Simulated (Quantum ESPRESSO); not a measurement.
Consider CdS (Fm-3m).

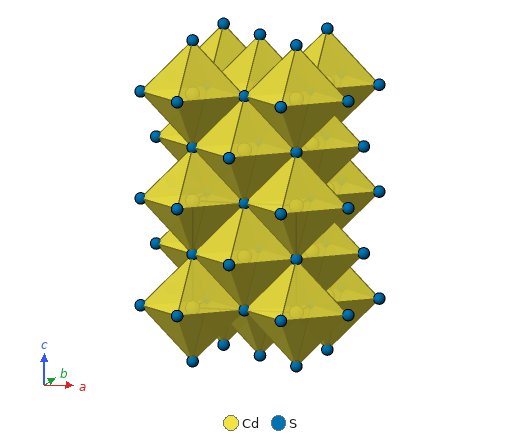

The structure (cadmium yellow, sulfur blue). 1×1×2 conventional cells are drawn. Some periodic images of atoms are drawn too.

```
CELL_PARAMETERS angstrom
0.00000 2.75324 2.75324
2.75324 0.00000 2.75324
2.75324 2.75324 0.00000
ATOMIC_POSITIONS crystal
Cd 0.00000 0.00000 0.00000
S 0.50000 0.50000 0.50000
```

Absorber: atom 2, with 6 Cd at 2.75 Å (octahedral, site symmetry m-3m). Method: Quantum ESPRESSO XSpectra, LDA, excited-electron core hole (neutral cell), 8-atom cell with 5.5 Å between holes, 6×6×6 k points, dipole transitions, Lorentzian half width 0.3 eV up to 4 eV, rising linearly to 2.5 eV at 25 eV.

Q: Predict the near-edge structure at the S L₃ edge.

Main maxima up to 24 eV above the zero (height): 0.5 eV (0.91), 2.0 eV (1.76), 2.5 eV (1.35), 3.5 eV (0.74) and 5.8 eV (0.96). At an L edge the dipole rule allows s and d final states: the first features are the absorber's empty s states, and d weight takes over some eV higher. The total-energy difference is 162.14 eV. Two terms are added: -0.99 eV, since the hole is spin-paired here and a spin-polarised one costs that much less in the free atom (computed apart); −0.39 eV, a third of the tabulated L₂–L₃ splitting, since the scalar-relativistic hole is their mean. The photon energy is then 160.76 eV. The functional leaves an error of a few eV in such absolute values.

The S L₃ spectrum (energy from the energy zero of the input (xe0, at the border of filled and empty states); intensity scaled to a mean of 1 over the first 20 eV; the points at xe0, where the cut of filled states can leave a spike, are interpolated):

```tsv
E (eV)	intensity
-2.0	0.05
-0.5	0.16
1.0	0.91
2.5	1.34
4.0	0.53
5.5	0.93
7.0	0.59
8.5	0.67
10.0	0.85
11.5	0.88
13.0	1.04
14.5	1.20
16.0	1.24
17.5	1.32
19.0	1.35
20.5	1.32
22.0	1.35
23.5	1.42
25.0	1.51
26.5	1.60
28.0	1.62
29.5	1.58
31.0	1.52
```

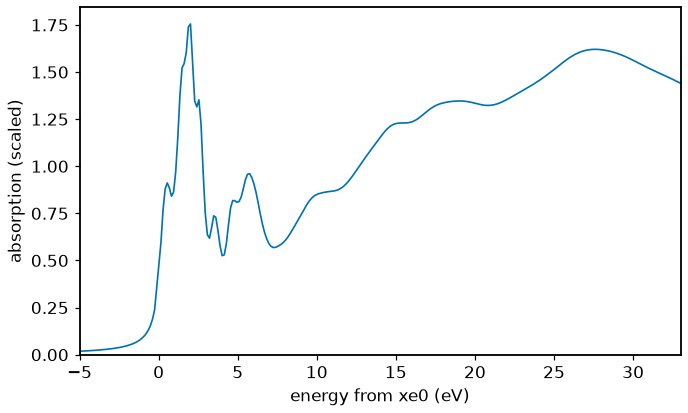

The S L₃ edge.

Only the L₃ part is meant: spin–orbit coupling of the core level isn't computed and the L₂ copy isn't added. The holes are only 5.5 Å apart, so the shape is probably not converged with cell size; no larger cell was run here. Lifetime broadening is put in by hand, and intensities beyond about 20 eV depend on it and on the partial waves. The structure is a computed Materials Project entry and may be a hypothetical form.

Measured cost of the runs behind these results (LDA, CdS, cutoff 43 Ry), on shared hosts:

| program | run | atoms | k-mesh | core hole | hardware | wall time |
| --- | --- | --- | --- | --- | --- | --- |
| Quantum ESPRESSO's pw.x | SCF | 2 | 8×8×8 | – | 4 MPI ranks of Intel Xeon 6975P-C (Granite Rapids) | 5.6 s |
| Quantum ESPRESSO's pw.x | SCF | 8 | 5×5×5 | XCH | 4 MPI ranks of Intel Xeon 6975P-C (Granite Rapids) | 29 s |
| Quantum ESPRESSO's xspectra.x | a stored spectrum broadened anew | 8 | 6×6×6 | XCH | 1 thread of Intel Xeon 6975P-C (Granite Rapids) | 6.7 s |

Each time is that of one step. Some steps read the files of earlier runs, which need not all be listed here.

[Banner, clock and machine lines of the logs are left out without a mark of their own.]

[Logs are printed without paths, hosts, clocks, repeated set-up lines and the standing remarks that a program may print on its own settings, such as how far it seeks lower states.]

[Hosts, paths, dates, database ids (printed as entryN), source tags and the programs' standing remarks are cut or masked in the printed files.]

[Lists of maxima count a maximum above −3 eV only where it reaches 4 % of the highest in the window and stands out from its surroundings by 2 % of it (1.5 % where it reaches 55 %); shoulders and weaker maxima are passed over, and of the rest the first, up to two pre-edge ones and the few strongest are named.]

[This study's Quantum ESPRESSO runs used version 7.5.]
